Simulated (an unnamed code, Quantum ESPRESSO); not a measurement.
# Ag: phonons from Quantum ESPRESSO and the unnamed code

Silver (Ag), cubic, space group Fm3̄m (No. 225). All runs use PBE. The cells differ a little: a = 4.149 Å (Quantum ESPRESSO) and a = 4.151 Å (unnamed code).

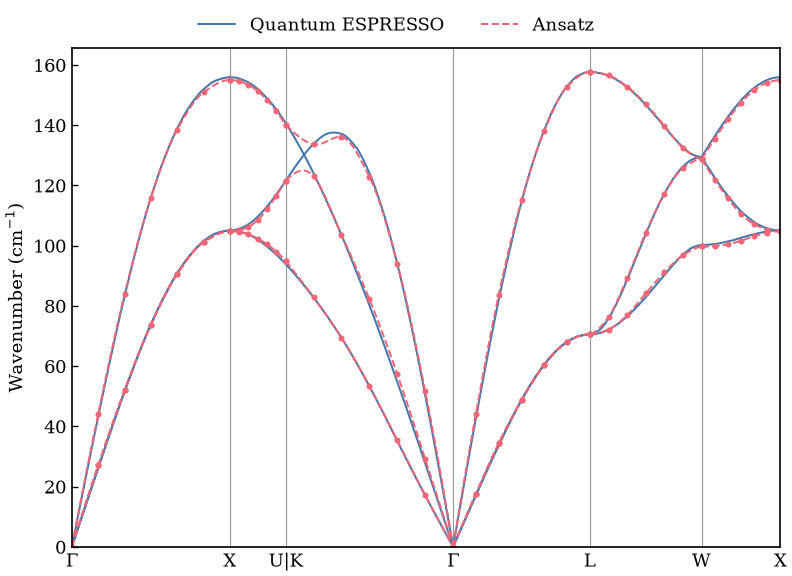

| branch at X | Quantum ESPRESSO (cm⁻¹) | unnamed code (cm⁻¹) |
| --- | --- | --- |
| 1 | 105 | 105 |
| 2 | 105 | 105 |
| 3 | 156 | 155 |

At the labelled points that lie on all the meshes, no frequency differs by more than 0.9 cm⁻¹, or 0.6 % of the highest one. The largest difference on the whole path is 5.9 cm⁻¹, between K and Γ, about 8 % of the way from K, where both curves are interpolated. Besides the program, at least the pseudopotentials, the smearing, the cutoffs, the k-point meshes and the mesh or supercell behind the force constants differ between the runs. At points that aren't on all the meshes interpolation adds differences of its own.

Unless a measurement is named, the values are calculated.

Wall times in the study that this comes from, which may hold more runs than are used here (PBE, Ag, 1 atom), on shared hosts:

| program | run | k-mesh | cutoff | q-mesh | dense mesh | hardware | wall time |
| --- | --- | --- | --- | --- | --- | --- | --- |
| unnamed code | DFPT phonons and electron-phonon coupling | 24×24×24 | 420 eV | 8×8×8 | 40×40×40 | 1 × NVIDIA GB200 (shared by up to 2 runs) with 16 threads of Arm Neoverse V2 | 2.6 min |

Each time is that of one step. Some steps read the files of earlier runs, which need not all be listed here.

[This study's Quantum ESPRESSO runs used version 7.5.]
